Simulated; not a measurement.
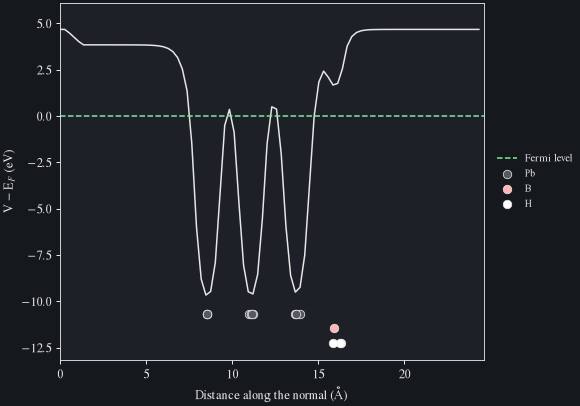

Plane-averaged electrostatic potential energy of an electron across the slab; circles at the bottom mark the heights of the atoms (positions after relaxation).

Calculation on a (100) slab cut from Pb (Fm-3m), of composition BH₃Pb₁₂ (not the bulk's), ended by Pb planes, 16 atoms in the cell.

DFT PBE+D3(BJ), scalar-relativistic, plane waves, PAW, no spin polarisation, 3×3×1 k mesh, 420 eV cutoff, Gaussian smearing of 0.1 eV.

**What is the work function?**

The work function is 4.68 eV at the right face and 3.84 eV at the left.

**How thick are slab and vacuum?**

The outermost atoms are 7.8 Å apart, which leaves 16.8 Å of vacuum in a cell 24.6 Å high.

**Do the two faces differ, and what does that say about the slab's dipole?**

The vacuum level is 0.83 eV higher at the right than at the left, so the slab carries a dipole along its normal; the ramp in the vacuum, at or near the edge of the plot, is the dipole correction that keeps each side flat.

Spin-orbit coupling is left out, which matters for Pb.

Run time: the PBE+D3(BJ) relaxation behind this (16 atoms in its input) took 8.4 min on 4 threads of Arm Neoverse V1, with a peak memory of 2.6 GiB. The command was `dft run input.yaml --threads 4 --pin off --max-ram 10240MiB --backend cpu --events-out ev --progress --plain --runs-dir out`. The host was shared with other jobs. The program was a development build.
